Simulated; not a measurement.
## K2SnCl6 (P2_1/c): V_Cl (site 2), q = 0

Wanted: the geometry of V_Cl (site 2) at charge 0 in K2SnCl6 (P2_1/c), and the states that it brings. We take a cell of 54 host atoms with 1 Cl taken out.

Method: plane-wave PAW DFT, PBEsol; relaxation and single points of a defect supercell.

**1. Starting point**

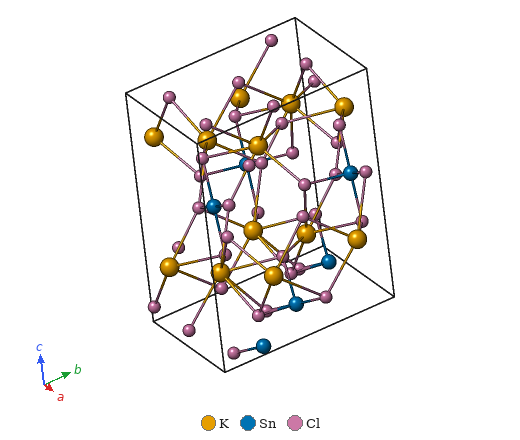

The cell as given, slightly off an axis (potassium orange, tin blue, chlorine pink). Bonds to atoms that aren't drawn are left out. Some periodic images of atoms are drawn too.

The cell holds 53 atoms: 12 K, 6 Sn and 35 Cl. Its edges and angles: a = 15.861 Å, b = 10.129 Å, c = 12.111 Å, α = 66.5°, β = 120.6°, γ = 106.8°. It derives from K2SnCl6 (space group P2_1/c). Nearest the centre at fractional (0.518, 0.260, 0.469): Sn14 at 2.45 Å, K8 at 3.24 Å, K4 at 3.38 Å, K12 at 3.39 Å, Cl52 at 3.46 Å, Cl35 at 3.46 Å, Cl49 at 3.47 Å, Cl30 at 3.48 Å.

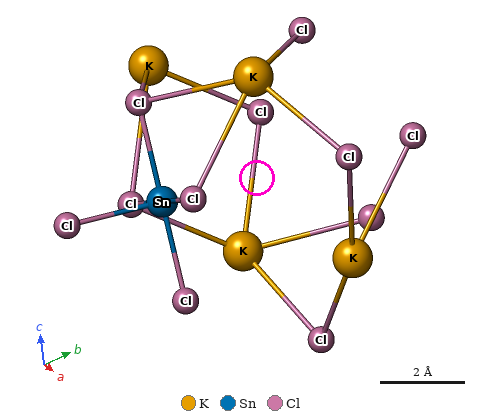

The atoms within 5 Å of the centre. A ring marks the centre wherever it is empty.

Screening for the image-charge correction: ε∞ = 2.87, ε0 = principal values (5.71, 6.14, 6.27), from a response run on this crystal (DFPT, PBEsol) at that run's own cell.

The cell's shortest repeat is 10.1 Å.

The run is spin-polarised, with the moment locked to 1 μB.

**2. Relaxing the atoms, PBEsol**

Each atom starts 0.05 Å or so off its site in a random direction. Forces are taken at one point at (¼, ¼, ¼). The electron count is odd, so at least one spin is unpaired; this run locks the moment at 1 μB.

q0_M1.relax/input.yaml

```yaml
crystal:
  lattice:
    - [14.09296941, 7.27671079, 0.02961497]
    - [-7.0464847, 7.27671079, -0.01480748]
    - [-6.96944623, 0.0, 9.90513841]
  atoms:
    - { symbol: K, position: [0.05718115, 0.38136179, 0.7491195] }
    - { symbol: K, position: [0.39051448, 0.04802845, 0.7491195] }
    - { symbol: K, position: [0.72384781, 0.71469512, 0.7491195] }
    - { symbol: K, position: [0.27615219, 0.28530488, 0.2508805] }
    - { symbol: K, position: [0.60948552, 0.95197155, 0.2508805] }
    - { symbol: K, position: [0.94281885, 0.61863821, 0.2508805] }
    - { symbol: K, position: [0.26481919, 0.79663787, 0.2491195] }
    - { symbol: K, position: [0.59815252, 0.46330454, 0.2491195] }
    - { symbol: K, position: [0.93148586, 0.12997121, 0.2491195] }
    - { symbol: K, position: [0.06851414, 0.87002879, 0.7508805] }
    - { symbol: K, position: [0.40184748, 0.53669546, 0.7508805] }
    - { symbol: K, position: [0.73518081, 0.20336213, 0.7508805] }
    - { symbol: Sn, position: [0.16666667, 0.33333333, 0.5] }
    - { symbol: Sn, position: [0.5, 0.0, 0.5] }
    - { symbol: Sn, position: [0.83333333, 0.66666667, 0.5] }
    - { symbol: Sn, position: [0.0, 0.0, 0.0] }
    - { symbol: Sn, position: [0.33333333, 0.66666667, 0.0] }
    - { symbol: Sn, position: [0.66666667, 0.33333333, 0.0] }
    - { symbol: Cl, position: [0.16615857, 0.55672598, 0.96869942] }
    - { symbol: Cl, position: [0.4994919, 0.22339265, 0.96869942] }
    - { symbol: Cl, position: [0.83282523, 0.89005931, 0.96869942] }
    - { symbol: Cl, position: [0.29228146, 0.90087267, 0.96415907] }
    - { symbol: Cl, position: [0.62561479, 0.56753934, 0.96415907] }
    - { symbol: Cl, position: [0.95894813, 0.23420601, 0.96415907] }
    - { symbol: Cl, position: [0.18423554, 0.59287992, 0.46869942] }
    - { symbol: Cl, position: [0.51756887, 0.25954658, 0.46869942] }
    - { symbol: Cl, position: [0.8509022, 0.92621325, 0.46869942] }
    - { symbol: Cl, position: [0.1490978, 0.07378675, 0.53130058] }
    - { symbol: Cl, position: [0.48243113, 0.74045342, 0.53130058] }
    - { symbol: Cl, position: [0.81576446, 0.40712008, 0.53130058] }
    - { symbol: Cl, position: [0.3301787, 0.97666716, 0.46415907] }
    - { symbol: Cl, position: [0.66351204, 0.64333383, 0.46415907] }
    - { symbol: Cl, position: [0.99684537, 0.3100005, 0.46415907] }
    - { symbol: Cl, position: [0.00315463, 0.6899995, 0.53584093] }
    - { symbol: Cl, position: [0.33648796, 0.35666617, 0.53584093] }
    - { symbol: Cl, position: [0.6698213, 0.02333284, 0.53584093] }
    - { symbol: Cl, position: [0.27771321, 0.72975885, 0.75807086] }
    - { symbol: Cl, position: [0.61104654, 0.39642552, 0.75807086] }
    - { symbol: Cl, position: [0.94437988, 0.06309219, 0.75807086] }
    - { symbol: Cl, position: [0.04105187, 0.76579399, 0.03584093] }
    - { symbol: Cl, position: [0.37438521, 0.43246066, 0.03584093] }
    - { symbol: Cl, position: [0.70771854, 0.09912733, 0.03584093] }
    - { symbol: Cl, position: [0.05562012, 0.93690781, 0.24192914] }
    - { symbol: Cl, position: [0.38895346, 0.60357448, 0.24192914] }
    - { symbol: Cl, position: [0.72228679, 0.27024115, 0.24192914] }
    - { symbol: Cl, position: [0.16717477, 0.10994069, 0.03130058] }
    - { symbol: Cl, position: [0.5005081, 0.77660735, 0.03130058] }
    - { symbol: Cl, position: [0.83384143, 0.44327402, 0.03130058] }
    - { symbol: Cl, position: [0.22726817, 0.2802039, 0.74192914] }
    - { symbol: Cl, position: [0.5606015, 0.94687056, 0.74192914] }
    - { symbol: Cl, position: [0.89393483, 0.61353723, 0.74192914] }
    - { symbol: Cl, position: [0.10606517, 0.38646277, 0.25807086] }
    - { symbol: Cl, position: [0.4393985, 0.05312944, 0.25807086] }
    - { symbol: Cl, position: [0.77273183, 0.7197961, 0.25807086] }
  supercell: [1, 1, 1]
  defects: [{ vacancy: 25 }]
basis:
  ecutwfc: 420
  xc_grid: 2
hamiltonian:
  xc: pbesol
kpoints:
  mp_grid: { grid: [1, 1, 1], shift: [0.25, 0.25, 0.25] }
magnetization:
  spin_polarized: true
  initial_magnetization: 1
  spin_locking: { lock_magnetization: hard }
scf:
  occupations: { method: fixed }
  max_iter: 100
output:
  forces: true
  charged_corrections:
    epsilon: 2.87
    static_epsilon: [[6.18, 0.0, -0.06], [0.0, 5.71, 0.0], [-0.06, 0.0, 6.23]]
relax:
  f_tol: 0.02
  max_steps: 80
  random_displacement: { amplitude: 0.05, seed: 8399 }
checkpoint:
  write: "../q0_M1.relax.run"
  compress: false
  write_wavefunctions: true
  write_every: 100000
```

Run with:

```bash
dft run input.yaml --threads 4 --pin off --max-ram 7536MiB --backend cpu --events-out ev --progress --plain --runs-dir out
```

Numbers of over 12 decimals in the logs are rounded to 6 here.

What it wrote:

```text
[... repeated set-up lines and file paths are left out, and long positions are rounded to six places ...]
Engine: dft, x86_64-unknown-linux-gnu
Pseudopotentials: kind: paw
Pseudopotential: K, paw, valence charge 9, recommended cutoff 420 eV (normal), K.paw
Pseudopotential: Sn, paw, valence charge 14, recommended cutoff 420 eV (normal), Sn.paw
Pseudopotential: Cl, paw, valence charge 7, recommended cutoff 420 eV (normal), Cl.paw
Functional definition: PBEsol
  exchange = pbesol_x
  correlation = pbesol_c
Crystal: 53 atoms, lattice volume = 1525.918 Å³
Basis set: ecut = 420 eV, 29843 PW (Γ), exchange–correlation on 216×144×162 points (8 copies of the dense FFT grid, shifted against one another)
Bands: 272, of which v1, the nominal top of the filled ones, is band 219 counted from 1 (218 counted from 0)
Symmetry: 1 space group operations
k-points: 1
Non-local potential: K, projectors of the file, l = 0: 3, l = 1: 2, l = 2: 2
Non-local potential: Sn, projectors of the file, l = 0: 2, l = 1: 2, l = 2: 2, l = 3: 2
Non-local potential: Cl, projectors of the file, l = 0: 2, l = 1: 2, l = 2: 2
PAW form: soft (Blöchl's): semilocal exchange-correlation on the pseudo side does not see the compensation charge
PAW frozen core: K, regenerated for the run's functional, and the local potential with it (the file was generated under x = pbe(κ = 0.804, μ = 0.219515), c = pbe(β = 0.066725))
PAW frozen core: Sn, regenerated for the run's functional, and the local potential with it (the file was generated under x = pbe(κ = 0.804, μ = 0.219515), c = pbe(β = 0.066725))
PAW frozen core: Cl, regenerated for the run's functional, and the local potential with it (the file was generated under x = pbe(κ = 0.804, μ = 0.219515), c = pbe(β = 0.066725))
PAW one-centre angular grid: K, 110 points (default); XC on 64 Gauss nodes
PAW one-centre angular grid: Sn, 590 points (default); XC on 64 Gauss nodes
PAW one-centre angular grid: Cl, 110 points (default); XC on 64 Gauss nodes
Initial density: superposition of atomic densities (chi_scale 0.1, normalization cell, long waves kept (reshape's long-wave potential 0.18 eV rms))
Starting moments: Σ|m| = 1 μB on 53 of 53 sites
Initial wavefunctions: pseudopotential atomic-orbital guess
Functional: x = pbesol(κ = 0.804, μ = 0.123457), c = pbesol(β = 0.046)
SCF iter   1: F=—  HF=-91117.219644 eV  |F-HF|=—  |Δ(HF+E_count)|=         —  Δρ=2.22e-2 (↑2.14e-2 ↓2.22e-2)  dr2=4.63e1  dr2_m=7.79e-2  M=1.000 μB ∫|m|=1.053 μB  β_m=0.30  ethr=3.10e-3  ⟨swp⟩=5.0  Hψ=1614  notcnv=0  defer=102
preconditioner: auto → Resta (q_TF=auto, 2.215 Å⁻¹)  ε∞=2.9  [insulator: Δε(μ)=1.342 eV  Ē_g=12.932 eV  n_scr=286 (ndim 8)  ℏωp=17.9 eV  f_vac=0.023  ε∞_Penn≈2.9]
spin=Collinear: Resta preconditioning applied to the charge; magnetization (m = ρ↑ − ρ↓) channel mixes plain (no charge-response kernel on spin).
SCF iter   2: F=—  HF=-91105.355270 eV  |F-HF|=—  |Δ(HF+E_count)|=    1.19e1  Δρ=1.36e-2 (↑1.31e-2 ↓1.36e-2)  dr2=1.92e1  dr2_m=4.19e-2  M=1.000 μB ∫|m|=1.057 μB  β_m=0.55  ethr=3.10e-3  ⟨swp⟩=2.5  Hψ=948  notcnv=0  defer=97
SCF iter   3: F=—  HF=-91096.409390 eV  |F-HF|=—  |Δ(HF+E_count)|=    8.95e0  Δρ=3.21e-3 (↑3.14e-3 ↓3.21e-3)  dr2=1.16e0  dr2_m=1.93e-3  M=1.000 μB ∫|m|=1.073 μB  β_m=0.72  ethr=3.10e-3  ⟨swp⟩=3.0  Hψ=904  notcnv=0  defer=102
SCF iter   4: F=—  HF=-91095.956995 eV  |F-HF|=—  |Δ(HF+E_count)|=   4.52e-1  Δρ=8.82e-4 (↑8.75e-4 ↓8.82e-4)  dr2=8.15e-2  dr2_m=2.41e-5  M=1.000 μB ∫|m|=1.082 μB  β_m=0.80  ethr=2.65e-4  ⟨swp⟩=2.0  Hψ=749  notcnv=0  defer=103
SCF iter   5: F=—  HF=-91095.964622 eV  |F-HF|=—  |Δ(HF+E_count)|=   7.63e-3  Δρ=2.56e-4 (↑2.55e-4 ↓2.56e-4)  dr2=4.76e-3  dr2_m=4.95e-6  M=1.000 μB ∫|m|=1.082 μB  β_m=0.90  ethr=1.86e-5  ⟨swp⟩=3.0  Hψ=739  notcnv=0  defer=103
SCF iter   6: F=—  HF=-91095.971368 eV  |F-HF|=—  |Δ(HF+E_count)|=   6.75e-3  Δρ=9.10e-5 (↑9.10e-5 ↓9.07e-5)  dr2=9.34e-4  dr2_m=1.62e-7  M=1.000 μB ∫|m|=1.082 μB  β_m=0.84  ethr=1.09e-6  ⟨swp⟩=2.0  Hψ=793  notcnv=0  defer=103
SCF iter   7: F=—  HF=-91095.971728 eV  |F-HF|=—  |Δ(HF+E_count)|=   3.60e-4  Δρ=2.66e-5 (↑2.66e-5 ↓2.59e-5)  dr2=8.04e-5  dr2_m=6.06e-8  M=1.000 μB ∫|m|=1.082 μB  β_m=0.92  ethr=2.14e-7  ⟨swp⟩=2.0  Hψ=790  notcnv=0  defer=103
SCF iter   8: F=—  HF=-91095.971877 eV  |F-HF|=—  |Δ(HF+E_count)|=   1.49e-4  Δρ=9.83e-6 (↑9.83e-6 ↓9.55e-6)  dr2=1.10e-5  dr2_m=4.10e-9  M=1.000 μB ∫|m|=1.082 μB  β_m=0.92  ethr=2.29e-9  ⟨swp⟩=4.5  Hψ=1638  notcnv=0
SCF iter   9: F=-91095.971896 eV  HF=-91095.971894 eV  |F-HF|=1.56e-6  |Δ(HF+E_count)|=   1.68e-5  Δρ=3.09e-6 (↑3.09e-6 ↓2.92e-6)  dr2=1.25e-6  dr2_m=1.16e-9  M=1.000 μB ∫|m|=1.082 μB  ethr=2.29e-9  ⟨swp⟩=4.0  Hψ=1405  notcnv=0
SCF 1 converged in 9 iterations: F = -91095.971896 eV  dr2 = 1.25e-6
  greatest PAW one-centre occupation: 0.995 electrons in one spin orbital (limit 2), on the Sn atom at site 13 (counted from 0), in its partial waves of l = 2
relax step   1: F+E_penalty+E_count = -91095.97189551 eV  Δ(F+E_penalty+E_count) = +0.000e0 eV  max|allowed force component| = 1.138e0 eV/Å  Δτ_max = 0.0000 Å  (9 SCF iters, dr2 threshold 1.00e-5 eV, accepted)
[... the SCF cycles and remarks between the steps are left out from here to the last step ...]
relax step   2: F+E_penalty+E_count = -91096.46923207 eV  Δ(F+E_penalty+E_count) = -4.973e-1 eV  max|allowed force component| = 2.313e-1 eV/Å  Δτ_max = 0.1683 Å  (6 SCF iters, dr2 threshold 8.09e-5 eV, accepted)
relax step   3: F+E_penalty+E_count = -91096.53773629 eV  Δ(F+E_penalty+E_count) = -6.850e-2 eV  max|allowed force component| = 1.042e-1 eV/Å  Δτ_max = 0.2000 Å  (7 SCF iters, dr2 threshold 3.34e-6 eV, accepted)
relax step   4: F+E_penalty+E_count = -91096.55937180 eV  Δ(F+E_penalty+E_count) = -2.164e-2 eV  max|allowed force component| = 2.775e-2 eV/Å  Δτ_max = 0.0880 Å  (7 SCF iters, dr2 threshold 6.79e-7 eV, accepted)
SCF iter   1: F=—  HF=-91096.562146 eV  |F-HF|=—  |Δ(HF+E_count)|=         —  Δρ=3.61e-4 (↑3.37e-4 ↓3.61e-4)  dr2=8.82e-3  dr2_m=3.59e-5  M=1.000 μB ∫|m|=1.096 μB  β_m=0.30  ethr=2.08e-5  ⟨swp⟩=5.0  Hψ=1101  notcnv=0  defer=103
SCF iter   2: F=—  HF=-91096.560190 eV  |F-HF|=—  |Δ(HF+E_count)|=   1.96e-3  Δρ=2.23e-4 (↑2.06e-4 ↓2.23e-4)  dr2=3.24e-3  dr2_m=1.96e-5  M=1.000 μB ∫|m|=1.096 μB  β_m=0.52  ethr=2.02e-6  ⟨swp⟩=2.0  Hψ=642  notcnv=0  defer=103
SCF iter   3: F=—  HF=-91096.559169 eV  |F-HF|=—  |Δ(HF+E_count)|=   1.02e-3  Δρ=4.75e-5 (↑4.61e-5 ↓4.75e-5)  dr2=9.49e-5  dr2_m=1.75e-6  M=1.000 μB ∫|m|=1.096 μB  β_m=0.73  ethr=7.41e-7  ⟨swp⟩=2.0  Hψ=861  notcnv=0  defer=97
SCF iter   4: F=—  HF=-91096.560553 eV  |F-HF|=—  |Δ(HF+E_count)|=   1.38e-3  Δρ=8.32e-6 (↑8.32e-6 ↓7.74e-6)  dr2=5.69e-6  dr2_m=5.14e-8  M=1.000 μB ∫|m|=1.096 μB  β_m=0.73  ethr=2.17e-8  ⟨swp⟩=2.0  Hψ=883  notcnv=0  defer=96
SCF iter   5: F=—  HF=-91096.560554 eV  |F-HF|=—  |Δ(HF+E_count)|=   3.57e-7  Δρ=2.96e-6 (↑2.92e-6 ↓2.96e-6)  dr2=5.75e-7  dr2_m=2.77e-9  M=1.000 μB ∫|m|=1.096 μB  β_m=0.85  ethr=1.30e-9  ⟨swp⟩=2.0  Hψ=861  notcnv=0  defer=96
SCF iter   6: F=-91096.560554 eV  HF=-91096.560554 eV  |F-HF|=5.53e-8  |Δ(HF+E_count)|=   5.75e-7  Δρ=8.23e-7 (↑8.17e-7 ↓8.23e-7)  dr2=6.40e-8  dr2_m=1.37e-10  M=1.000 μB ∫|m|=1.096 μB  ethr=2.29e-11  ⟨swp⟩=4.0  Hψ=1635  notcnv=0
SCF 5 converged in 6 iterations: F = -91096.560554 eV  dr2 = 6.40e-8
relax step   5: F+E_penalty+E_count = -91096.56055432 eV  Δ(F+E_penalty+E_count) = -1.183e-3 eV  max|allowed force component| = 1.067e-2 eV/Å  Δτ_max = 0.0186 Å  (6 SCF iters, accepted)
NSCF: frozen V_eff on 1 k-points
the band table was solved once a step of the walk had ended and its energy, with any forces and stress, was formed, with the checks that follow a solve (2748 applications of the Hamiltonian). They found nothing against the state; [...]
SCF converged after 6 iterations
Stability checked in part: among states of this total moment the steps that led to this state did not find it unstable. No probe was made; neither looks for a lower state of another moment (fixed_total_moment; see scf.lower_state_search)
Magnetization: 1.0000 μB (219.0000 up, 218.0000 down)
Absolute magnetization: 1.0592 μB (∫|ρ↑−ρ↓|, with the PAW one-centre terms)
Spin contamination: 0.0013 ħ² per cell (⟨S²⟩ above its minimum at these occupations)
Per-site moments (μB) at R_I (Å): [(6.838849091939592e-6, 1.301245), (-0.000126548, 1.301941), (3.4002943242018106e-5, 1.302496), [... 50 left out ...]
Free energy (F): -91096.560554 eV
Harris-Foulkes:  -91096.560554 eV  (|F-HF|=5.53e-8)
Internal energy: -91096.560554 eV  (E = F + TS)
E sigma→0 (E₀):  -91096.560554 eV
Fermi energy:    3.593121 (↑ 3.593121, ↓ 1.507787) eV
--- Per-component energies (eV) ---
  E_band       = -3191.549732
  E_kinetic    = 9798.665915
  E_local      = -26556.298149  (includes V_loc(G=0)·N_el)
  E_nonlocal   = 1005.261546
  E_hartree    = 10891.720486
  E_xc         = -7570.498756
  E_vxc        = -6775.642802  (∫ρ·V_xc dr)
  E_paw        = -56034.208768  (= ΣΔE_a)
  E_vpaw       = -2446.982293  (= ΣTr[D̂ρ^β])
  E_aug_tail   = 0.003248  (compensation charges beyond the density's cutoff)
  E_ewald      = -22636.954861
  E_core_change = 5.748784  (= ΣΔE_core)
  E_smearing   = -0.000000  (= −TS)
  E_closure    = -0.000000  (closes the sum)
  Σ components = -91096.560554   (vs F -91096.560554, Δ=0.00e0)
--- Forces (eV/Å), atoms counted from 1 ---
  atom   1  K     -0.00449181    -0.00232274    -0.00006622
  atom   2  K      0.00408945     0.00528173    -0.00091012
  [... 1 atom left out ...]
  atom   4  K      0.00525893    -0.00376510     0.00125165
  [... 3 atoms left out ...]
  atom   8  K      0.00319060     0.00057917     0.00387089
  [... 3 atoms left out ...]
  atom  12  K     -0.00443879     0.00004607    -0.00480593
  [... 1 atom left out ...]
  atom  14  Sn     0.00483700     0.00593984    -0.00455218
  [... 15 atoms left out ...]
  atom  30  Cl    -0.00875580    -0.00520830    -0.00310765
  [... 3 atoms left out ...]
  atom  34  Cl    -0.00652463    -0.00296759    -0.00079479
  atom  35  Cl     0.00268623     0.00456190    -0.00038784
  [... 1 atom left out ...]
  atom  37  Cl     0.00061055    -0.00128188     0.00433747
  [... 11 atoms left out ...]
  atom  49  Cl    -0.00275568    -0.00254163     0.01067235
  [... 2 atoms left out ...]
  atom  52  Cl    -0.00155805    -0.00141970    -0.00427802
  [... 1 atom left out ...]
  max |Σ_I F_I| component: 6.13e-5 eV/Å
--- Band table (eV) ---
  k-point 0 ↑: bands = ["-25.8901", "-25.8002", "-25.7792", "-25.7672", [... 264 left out ...] "10.1093", "10.1263", "10.1639", "10.2130"]
  k-point 0 ↓: bands = ["-25.8901", "-25.8003", "-25.7792", "-25.7672", [... 264 left out ...] "10.1173", "10.1325", "10.1724", "10.2168"]
--- Relaxed structure (5 steps of the walk, 5 accepted, 0 SCFs on fresh bases) ---
  F+E_penalty+E_count = -91096.56055432 eV   max|allowed force component| = 1.067e-2 eV/Å
  atoms:
    - { symbol: K, position: [0.056936, 0.378561, 0.746231] }
    - { symbol: K, position: [0.385968, 0.042228, 0.751510] }
    [... 1 atom left out ...]
    - { symbol: K, position: [0.255797, 0.275764, 0.236622] }
    [... 3 atoms left out ...]
    - { symbol: K, position: [0.600304, 0.478074, 0.228965] }
    [... 3 atoms left out ...]
    - { symbol: K, position: [0.746192, 0.192887, 0.764834] }
    [... 1 atom left out ...]
    - { symbol: Sn, position: [0.499436, -0.002284, 0.506370] }
    [... 15 atoms left out ...]
    - { symbol: Cl, position: [0.323118, 0.983777, 0.466132] }
    [... 3 atoms left out ...]
    - { symbol: Cl, position: [0.334526, 0.351053, 0.533559] }
    - { symbol: Cl, position: [0.677056, 0.036288, 0.539146] }
    [... 1 atom left out ...]
    - { symbol: Cl, position: [0.615708, 0.394655, 0.753239] }
    [... 11 atoms left out ...]
    - { symbol: Cl, position: [0.564587, 0.958516, 0.755491] }
    [... 2 atoms left out ...]
    - { symbol: Cl, position: [0.437552, 0.073123, 0.251750] }
    [... 1 atom left out ...]
```

The job ended after 82 s (4 threads of Intel Xeon 6975P-C (Granite Rapids), shared host; peak memory 4.3 GiB).

Relaxation path:

```csv
step,energy less that of the first step (eV),largest force component (eV/Å)
1,0.0000,1.1380
2,-0.4973,0.2313
3,-0.5658,0.1042
4,-0.5875,0.0278
5,-0.5887,0.0107
```

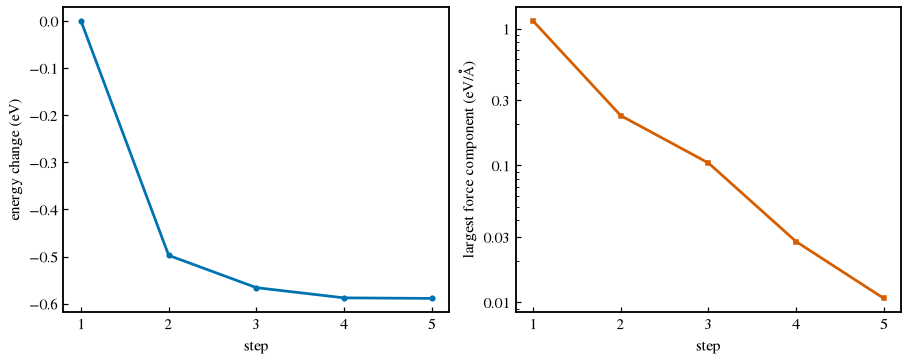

Energy and largest force along the relaxation.

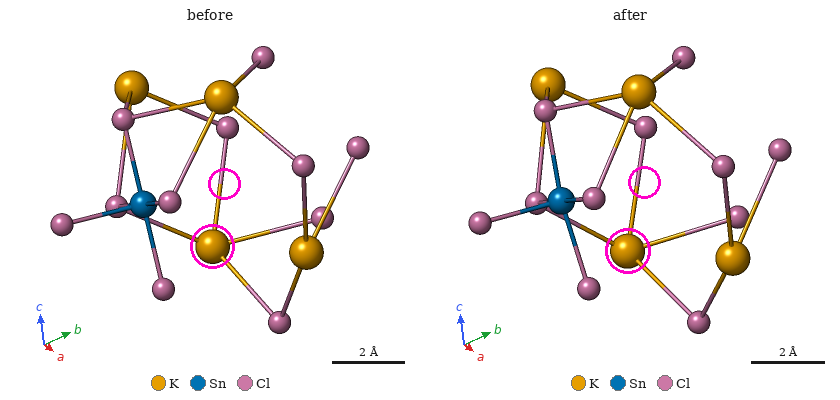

Before and after: the atoms that start within 5 Å of the centre. K4, which moves most, is ringed if it is among them. A ring with no atom in it marks the empty centre.

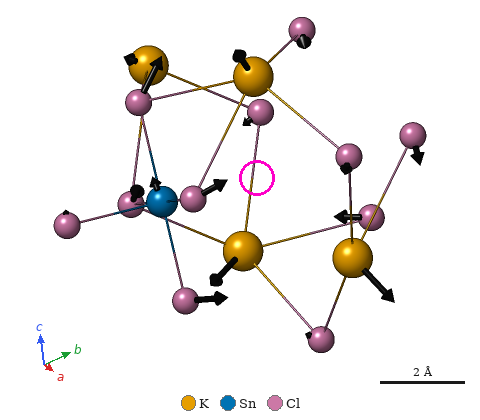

Displacements in the relaxation from the typed sites near the centre, exaggerated, the mean shift taken out; the longest in the cell stands for 0.28 Å. A ring marks the centre wherever it is empty.

The atoms that moved most (Å, from the sites as typed, ahead of the random displacement, the mean shift of all atoms taken out):

```csv
atom,dx,dy,dz,length
K4,-0.122,-0.214,-0.137,0.282
K8,0.065,0.127,-0.195,0.241
Cl49,-0.122,0.117,0.139,0.220
K12,0.130,0.008,0.144,0.194
Cl52,-0.125,0.136,-0.058,0.193
Cl30,-0.165,0.004,0.024,0.167
K5,-0.141,0.075,0.035,0.163
Cl43,-0.025,-0.151,0.033,0.156
```

The largest force component ends at 0.0107 eV/Å, within the tolerance of 0.02 eV/Å. The energy fell by 0.59 eV, counted from the randomly displaced start.

Neighbours of the ideal centre at the end:

```csv
atom,distance (Å)
Sn14,2.460
Cl52,3.355
Cl35,3.435
K8,3.483
Cl49,3.484
Cl30,3.509
K12,3.562
Cl37,3.638
K4,3.646
```

(Part 1 of 2 ends here.)

[Logs are printed without paths, hosts, clocks, repeated set-up lines and the standing remarks that a program may print on its own settings, such as how far it seeks lower states.]

[Hosts, paths, dates, database ids (printed as entryN), source tags and the programs' standing remarks are cut or masked in the printed files.]

[A defect's name tells the site on which it was built; relaxed atoms can leave that site.]

[For some hosts the program warned that the k-mesh of the response run may be too coarse for force constants and the static dielectric constant; such warnings are not shown here.]
